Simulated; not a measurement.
**Where C_Sn puts its levels in the gap of SnO2 (P4_2/mnm)**

Charge states of C_Sn in SnO2 (P4_2/mnm), set against the band edges. Model: a cell of 72 host atoms with 1 Sn taken out and 1 C put in.

Main program and level: unnamed code; place-levels on r2SCAN runs: charge-transition levels and formation energies with image-charge correction and potential alignment at the atomic sites; PAW set soft_1.

**Measured values to reproduce.**

“Effect of Cu F Co-doping on the Properties of AgSnO2 Contact” (2019, pmc:6679235) quotes from earlier work for SnO2, rutile (undoped SnO2, literature value): band gap (band gap of intrinsic SnO2, quoted experimental value) 3.6 eV [Literature value cited in passing in the theory part; measurement method, temperature and …].

Most raw output is cut from this account.

## (1) The structure

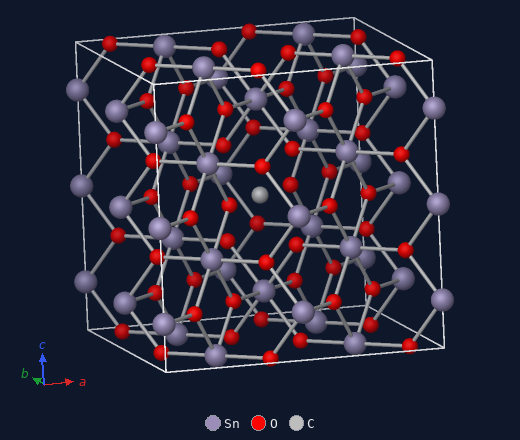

Start, viewed from a free direction; tin purple, oxygen red, carbon light grey. Some periodic images of atoms are drawn too.

The cell holds 72 atoms: 23 Sn, 48 O and 1 C. Its edges and angles: a = 9.516 Å, b = 9.516 Å, c = 9.602 Å, α = 90.0°, β = 90.0°, γ = 90.0°. It derives from SnO2 (space group P4_2/mnm). Nearest the centre at fractional (0.500, 0.500, 0.667): C68 at 0.00 Å, O71 at 2.06 Å, O18 at 2.06 Å, O28 at 2.07 Å, O45 at 2.07 Å, O34 at 2.07 Å, O51 at 2.07 Å, Sn62 at 3.20 Å.

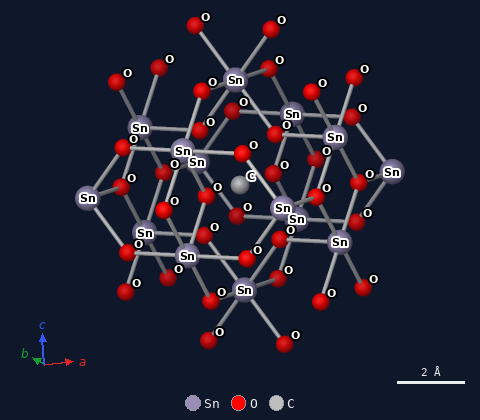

The atoms within 5 Å of the centre.

Known beforehand: the electronic dielectric constant, (4.60, 4.60, 4.91), and the static one, (13.48, 13.48, 10.42), from a response run on this crystal (DFPT, PBEsol) at that run's own cell.

The cell's shortest repeat is 9.5 Å.

## (2) The runs of each charge state

A transition level is the Fermi level at which two charge states cost the same, so each charge needs its own total energy, at its own relaxed structure.

Each atom starts 0.05 Å or so off its site in a random direction: a symmetric start keeps its symmetry, and would miss off-centre moves and Jahn–Teller distortions. Forces are taken at one point at (¼, ¼, ¼). The cell holds 1 electron more than the neutral one, with a uniform background that keeps it neutral on the whole. The electron count is odd, so at least one spin is unpaired; this run locks the moment at 1 μB.

The sampling was tested on the host first: at the k-points planned (1x1x1 shifted 0.25 0.25 0.25) its energy lies 0.000 eV an atom from the dense-mesh value, under the bound of 0.02 eV set for this test; that bounds the host's error, not the defect's.

One of the inputs; charge, spin and start change from state to state.

The input, qm1_M1.relax/input.yaml:

```yaml
crystal:
  lattice:
    - [9.51550307, 0.0, 0.0]
    - [0.0, 9.51550307, 0.0]
    - [0.0, 0.0, 9.60204439]
  atoms:
    - { symbol: Sn, position: [0.25, 0.25, 0.16666667] }
    - { symbol: Sn, position: [0.0, 0.0, 0.0] }
[... 4 atom lines left out ...]
    - { symbol: Sn, position: [0.25, 0.25, 0.5] }
[... 5 atom lines left out ...]
    - { symbol: Sn, position: [0.25, 0.25, 0.83333333] }
[... 4 atom lines left out ...]
    - { symbol: O, position: [0.34702862, 0.34702862, 0.66666667] }
[... 6 atom lines left out ...]
    - { symbol: Sn, position: [0.25, 0.75, 0.5] }
[... 2 atom lines left out ...]
    - { symbol: O, position: [0.40297138, 0.59702862, 0.5] }
[... 2 atom lines left out ...]
    - { symbol: Sn, position: [0.25, 0.75, 0.83333333] }
[... 2 atom lines left out ...]
    - { symbol: O, position: [0.40297138, 0.59702862, 0.83333333] }
    - { symbol: O, position: [0.15297138, 0.65297138, 0.66666667] }
    - { symbol: O, position: [0.34702862, 0.84702862, 0.66666667] }
[... 6 atom lines left out ...]
    - { symbol: Sn, position: [0.75, 0.25, 0.5] }
[... 1 atom line left out ...]
    - { symbol: O, position: [0.59702862, 0.40297138, 0.5] }
[... 3 atom lines left out ...]
    - { symbol: Sn, position: [0.75, 0.25, 0.83333333] }
[... 1 atom line left out ...]
    - { symbol: O, position: [0.59702862, 0.40297138, 0.83333333] }
[... 1 atom line left out ...]
    - { symbol: O, position: [0.65297138, 0.15297138, 0.66666667] }
    - { symbol: O, position: [0.84702862, 0.34702862, 0.66666667] }
[... 1 atom line left out ...]
    - { symbol: Sn, position: [0.5, 0.5, 0.0] }
[... 4 atom lines left out ...]
    - { symbol: Sn, position: [0.75, 0.75, 0.5] }
    - { symbol: Sn, position: [0.5, 0.5, 0.33333333] }
[... 5 atom lines left out ...]
    - { symbol: C, position: [0.5, 0.5, 0.66666667] }
[... 2 atom lines left out ...]
    - { symbol: O, position: [0.65297138, 0.65297138, 0.66666667] }
    - { symbol: O, position: [0.84702862, 0.84702862, 0.66666667] }
  host:
    repeats: [2, 2, 3]
    atoms:
      - { symbol: Sn, position: [0.5, 0.5, 0.5] }
      - { symbol: Sn, position: [0.0, 0.0, 0.0] }
      - { symbol: O, position: [0.19405723, 0.80594277, 0.5] }
      - { symbol: O, position: [0.80594277, 0.19405723, 0.5] }
      - { symbol: O, position: [0.30594277, 0.30594277, 0.0] }
      - { symbol: O, position: [0.69405723, 0.69405723, 0.0] }
total_charge: -1
basis:
  ecutwfc: 500
  xc_grid: 2
hamiltonian:
  xc: r2scan
  pseudopotentials: { kind: paw, paw: { folder: soft_1 } }
kpoints:
  mp_grid: { grid: [1, 1, 1], shift: [0.25, 0.25, 0.25] }
magnetization:
  spin_polarized: true
  initial_magnetization: 1
  spin_locking: { lock_magnetization: hard }
scf:
  occupations: { method: fixed }
  max_iter: 60
output:
  forces: true
  charged_corrections:
    epsilon: [4.6, 4.6, 4.91]
    static_epsilon: [13.48, 13.48, 10.42]
    defect_position: [0.5, 0.5, 0.666667]
relax:
  f_tol: 0.02
  max_steps: 80
  random_displacement: { amplitude: 0.05, seed: 6027 }
checkpoint:
  write: "../qm1_M1.relax.run"
  compress: false
  write_wavefunctions: true
  write_every: 100000
```

Launch:

```sh
> dft run input.yaml --threads 4 --pin off --max-ram 15073MiB --backend cpu --events-out ev --progress --plain --runs-dir out
```

Defect states can disperse in a cell of this size, so the energy is taken again at a 2×2×2 shifted mesh, on the relaxed structure.

The run of this state that the levels use, under r2SCAN:

The input, qm1_M1.point/input.yaml:

```yaml
crystal:
  checkpoint: "../qm1_M1.relax.run"
  host: checkpoint
total_charge: -1
basis:
  ecutwfc: 500
  xc_grid: 2
hamiltonian:
  xc: r2scan
  pseudopotentials: { kind: paw, paw: { folder: soft_1 } }
kpoints:
  mp_grid: { grid: [2, 2, 2], shift: [0.5, 0.5, 0.5] }
magnetization:
  spin_polarized: true
  initial_magnetization: 1
  spin_locking: { lock_magnetization: hard }
scf:
  occupations: { method: fermi_dirac, width: 0.01 }
  max_iter: 60
output:
  forces: true
  eigenvalues: true
  charged_corrections:
    epsilon: [4.6, 4.6, 4.91]
    static_epsilon: [13.48, 13.48, 10.42]
    defect_position: [0.5, 0.5, 0.666667]
  eigenstates: { localisation: true }
  populations: true
  efg: {}
  band_densities: [{ bands: [v1, v1] }, { bands: [c1, c1] }]
  write_density: true
  write_potential: true
  volumetric_format: npy
  elf: true
checkpoint:
  read: "../qm1_M1.relax.run"
  write: "../qm1_M1.point.run"
  compress: false
  write_wavefunctions: false
  write_every: 100000
```

Relaxations under r2SCAN at one point at (¼, ¼, ¼); times on 4 threads of Arm Neoverse V1, shared host:

| charge | moment (μB) | occupations | outcome | steps | largest displacement against the far atoms (Å) | time |
| --- | --- | --- | --- | --- | --- | --- |
| −1 | 1 | fixed | converged | 20 | 1.18 | 25 min |
| 0 | 0 | fixed | converged | 14 | 1.20 | 8.3 min |
| +1 | 1 | fixed | converged | 15 | 1.24 | 22 min |

Single points under r2SCAN at a 2×2×2 shifted mesh; times on 4 threads of Arm Neoverse V1, shared host:

```csv
charge,moment (μB),occupations,outcome,time
−1,1,fermi-dirac,converged,8.3 min
0,0,fermi-dirac,converged,3.4 min
+1,1,fermi-dirac,converged,9.2 min
```

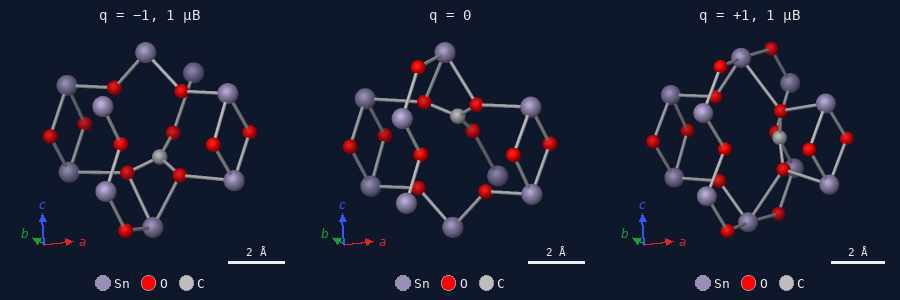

The structures near the centre after relaxation with r2SCAN, by charge.

Distances (Å) from C68 to the nearest atoms after relaxation with r2SCAN:

```
charge  moment (μB)      1.      2.      3.       4.      5.       6.
    −1            1  O 1.27  O 1.31  O 1.31  Sn 2.56  O 2.65  Sn 2.86
     0            0  O 1.27  O 1.31  O 1.31  Sn 2.55  O 2.64  Sn 2.83
    +1            1  O 1.29  O 1.29  O 1.31   O 2.69  O 2.91   O 2.91
```

## (3) Placing the levels, r2SCAN

A charged cell interacts with its images and the background, and its potential has another zero than the host's. place-levels removes the first by a point-charge model, screened by the static dielectric constant since the ions have relaxed around the charge, and the second by comparing potentials at atoms far from the defect.

The host is a run of the defect-free crystal in the same cutoffs, grids and k-points, so that basis and sampling errors cancel in part in the differences. The host is run in a cell of 6 atoms on a matching mesh. Its band edges are searched through the zone by a band path, so the gap is smaller than, or equal to, that on the mesh. Chemical potentials are energies per atom of Sn (alpha-Sn (diamond)) and C (diamond), run with the same functional and cutoff. Carbon is taken as diamond, which semilocal functionals can put about 0.1 eV an atom over graphite.

The input, levels.point.yaml:

```yaml
host:
  run: host.point.run
states: [qm1_M1.point.run, q0.point.run, qp1_M1.point.run]
geometry_from:
  qm1_M1.point.run: qm1_M1.relax.run
  q0.point.run: q0.relax.run
  qp1_M1.point.run: qp1_M1.relax.run
  host.point.run: host.relax.run
chemical_potentials:
  Sn:
    energy: -6038.703821
    dataset: <sha256 of the dataset>
  C:
    energy: -251.553391
    dataset: "<sha256 of the dataset>"
epsilon: [4.6, 4.6, 4.91]
static_epsilon: [13.48, 13.48, 10.42]
vertical:
  - { from: qm1_M1.point.run, to: qm1_M1.point_neutral.run }
  - { from: qp1_M1.point.run, to: qp1_M1.point_neutral.run }
```

Launch:

```sh
> dft place-levels levels.point.yaml -- --threads 4 --pin off --max-ram 15073MiB
```

The job ended after 0.4 s (4 threads of Arm Neoverse V1, shared host).

Levels between the charges placed, in eV above the valence top:

```
        gap (eV)  (+1/0)  (0/−1)
r2SCAN      1.80    0.92    1.82
```

Corrections by state:

```csv
charge,moment (μB),image terms and alignment (eV),band filling (eV),ε used,"over the lowest of its charge, as the program ranks them, band filling apart (eV)"
+1,1.0,0.078,-,"principal values (10.42, 13.48, 13.48)",0.000
0,0.0,0.169,-,-,0.000
−1,1.0,0.495,-0.916,"principal values (10.42, 13.48, 13.48)",0.000
```

The charged structures listed were also run neutral, and place-levels reads from each pair, by the potential or the spins, how wide the charge is by which they differ; that can be the carrier of either run.

```
charge  rms radius (Å)  spread where it is widest against the cell (Å)  wide from (Å)  reading
    +1             1.2                                            1.07           1.65   narrow
    −1             5.6                                            3.38           1.66     wide
```

The neutral runs of these pairs need not share the spin of the lowest neutral state, and very wide values only mean spread over the cell.

From the program's caveats on the states, each cut to its opening words:

- charge +1 (1 μB): how wide its charge is, is not read beside other atoms or cores, and a band state would take no correction
- charge +1 (1 μB): its alignment with the host at atomic sites is doubtful: the mean over the far sites moves by +0.0565 eV from their farther parts to their nearer, more than [...]
- charge +1 (1 μB): the far atoms show a dipole or second moment of the defect's charge, for which the correction takes or leaves out 0.324 eV: further moments aren't read, and [...]
- charge +1 (1 μB): its displacements don't fall off away from the defect: farther atoms stand 0.047 Å off the host's places
- charge +1 (1 μB), −1 (1 μB): flagged: stability check not made
- charge 0: the far atoms show a dipole or second moment of the defect's charge, for which the correction takes or leaves out 0.169 eV: further moments aren't read, and [...]
- charge 0: its displacements don't fall off away from the defect: farther atoms stand 0.024 Å off the host's places
- charge −1 (1 μB): it parts from the run at its places by a charge that spreads by about 3.4 Å along one vector (1.7 Å or more is wide), by its potential at epsilon [4.6, 4.6, [...]
- charge −1 (1 μB): a band-filling correction moves a carrier to the host's band edge, which changes its energy by -0.916 eV
- charge −1 (1 μB): the far atoms show a dipole or second moment of the defect's charge, for which the correction takes or leaves out 0.146 eV: further moments aren't read, and [...]
- charge −1 (1 μB): its displacements don't fall off away from the defect: farther atoms stand 0.023 Å off the host's places

The host's formation energy from the elements is -1.867 eV per atom; it sets how far the chemical potentials can move.

Limit set by the element alone; other compounds of these elements are not counted. Chemical potentials from the elements' reference states: O 0.00 eV, Sn -5.60 eV, C 0.00 eV. Formation energy by charge state (O-rich; gap 1.80 eV):

| charge | at valence top (eV) | at conduction bottom (eV) | correction included (eV) |
| --- | --- | --- | --- |
| +1 | 0.00 | 1.80 | 0.08 |
| 0 | 0.92 | 0.92 | 0.17 |
| −1 | 2.74 | 0.95 | -0.42 |

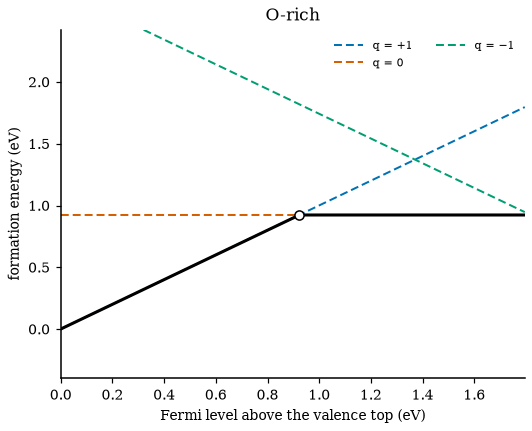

Formation energy against Fermi level; the thick line follows the lowest charge state and circles mark the transition levels.

Limit set by the element alone; other compounds of these elements are not counted. Chemical potentials from the elements' reference states: Sn 0.00 eV, O -2.80 eV, C 0.00 eV. Formation energies (Sn-rich), with the Fermi level at the valence top and at the conduction bottom (gap 1.80 eV):

```
charge  at valence top (eV)  at conduction bottom (eV)  correction included (eV)
    +1                 5.60                       7.40                      0.08
     0                 6.52                       6.52                      0.17
    −1                 8.34                       6.55                     -0.42
```

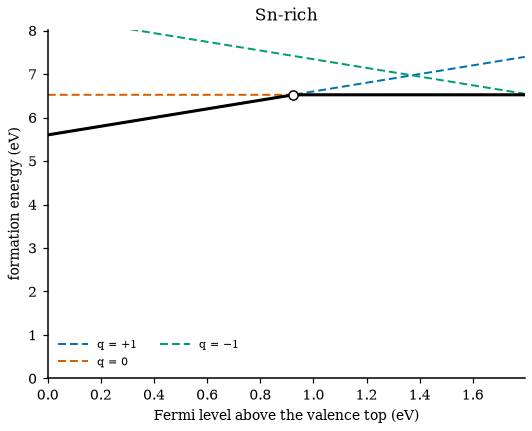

Formation energy against Fermi level; the thick line follows the lowest charge state and circles mark the transition levels.

Charge transition levels, in eV, zero at the valence-band top of the host:

```csv
,conduction bottom,valence top
C_Sn,1.80,0.00
```

```csv
,level,energy (eV)
C_Sn,(+1/0),0.92
C_Sn,(0/−1),1.82
```

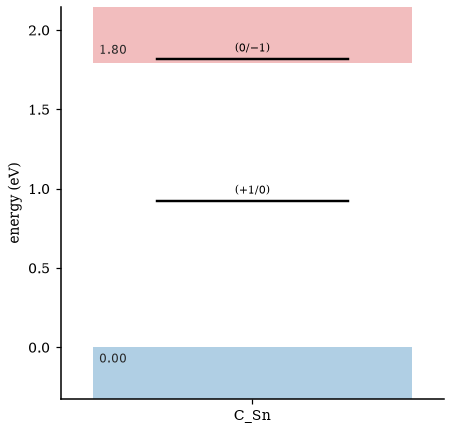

Charge transition levels. Shaded: valence and conduction bands.

## (4) Effect of the sampling

The relaxations' own energies give the levels at their sampling, for comparison.

The input, levels.relax_mesh.yaml:

```yaml
host:
  run: host.relax.run
states: [qm1_M1.relax.run, q0.relax.run, qp1_M1.relax.run]
chemical_potentials:
  Sn:
    energy: -6038.703821
    dataset: <sha256 of the dataset>
  C:
    energy: -251.553391
    dataset: "<sha256 of the dataset>"
```

Launch:

```sh
> dft place-levels levels.relax_mesh.yaml -- --threads 4 --pin off --max-ram 15073MiB
```

The job ended after 0.14 s (4 threads).

Levels between neighbouring charges, in eV above the valence top:

|  | gap (eV) | (+1/0) | (0/−1) |
| --- | --- | --- | --- |
| one point at (¼, ¼, ¼) | 1.80 | 0.92 | 1.81 |
| a 2×2×2 shifted mesh | 1.80 | 0.92 | 1.82 |

Going from one point at (¼, ¼, ¼) to a 2×2×2 shifted mesh moves the levels that carry no band-filling term by up to 0.00 eV and formation energies against the elements by up to 0.01 eV; band-filling terms, which differ between samplings, are in these energies.

## (5) Outcome

| Item | Value |
| --- | --- |
| gap of the host | 1.80 eV (r2SCAN) |
| level (plus 1/0) | 0.92 eV above the valence top |
| level (0/minus 1) | 1.82 eV above the valence top, past the conduction bottom (2.73 eV above the valence top without the band-filling term) |
| lowest of the charges placed, just above the valence top (0.02 eV) | +1 |
| lowest of the charges placed, just below the conduction bottom (0.02 eV) | 0 |
| lowest formation energy at mid-gap of the charges run, O-rich | 0.90 eV |
| lowest formation energy at mid-gap of the charges run, Sn-rich | 6.50 eV |
| standing of these levels | doubtful, see below |

Of the charges placed (−1, 0 and +1), the lowest changes at 0.92 eV (+1/0) above the valence top, in a gap of 1.80 eV. A neutral run at a charged structure lies 0.12 eV below the neutral state placed. Unless it holds a band carrier, charge 0 isn't at its lowest here, and with that energy the steps would read (+1/0) 0.80 eV and (0/−1) 1.94 eV, which can change which charges are lowest. Charges above +1 were not placed, so these runs say nothing of levels that involve them. States placed: +1 at 1 μB; 0 at 0 μB; −1 at 1 μB. Other spin states or structures, where not listed, weren't placed. The program finds carriers beyond a band edge of the host and adds a band-filling term at charge −1 (-0.92 eV); steps to such a charge show no bound level, and a defect level inside a band would be read the same way. At charge −1, 0 and +1 the atom put in ends up to 1.2 Å from its starting place, so the name tells the start alone and the levels can join different sites. C is taken at its element; compounds, which aren't counted here, bound the chemical potentials and would shift these formation energies. Going from one point at (¼, ¼, ¼) to a 2×2×2 shifted mesh moves the levels that carry no band-filling term by up to 0.00 eV and formation energies against the elements by up to 0.01 eV; band-filling terms, which differ between samplings, are in these energies. The program doubts the alignment of potentials for at least one state, a sign that the cell is small. What this leaves open: r2SCAN makes the gap too small and tends to spread out bound carriers; where a gas molecule sets a chemical potential or the host's formation energy, its binding is uncorrected; spin–orbit coupling, which can matter with heavy atoms, is left out.

Calculation against experiment:

```
                             quantity  measured           r2SCAN
band gap (least gap of the host) (eV)       3.6  1.80 (-1.80 eV)
```

Measured values from pmc:6679235 (2019).

Verdict: The band gap is off by -1.80 eV. Local and semilocal functionals usually give gaps below the measured ones. Spin-orbit coupling, left out here, can change the gap with such heavy elements. Zero-point and thermal motion shift the measured gap.

[Logs are printed without paths, hosts, clocks, repeated set-up lines and the standing remarks that a program may print on its own settings, such as how far it seeks lower states.]

[Hosts, paths, dates, database ids (printed as entryN), source tags and the programs' standing remarks are cut or masked in the printed files.]

[Where a table of states has a column of steps, it counts the stored structures, which are thinned; the runs took as many ionic steps or more.]

[A defect's name tells the site on which it was built; relaxed atoms can leave that site.]

[For some hosts the program warned that the k-mesh of the response run may be too coarse for force constants and the static dielectric constant; such warnings are not shown here.]
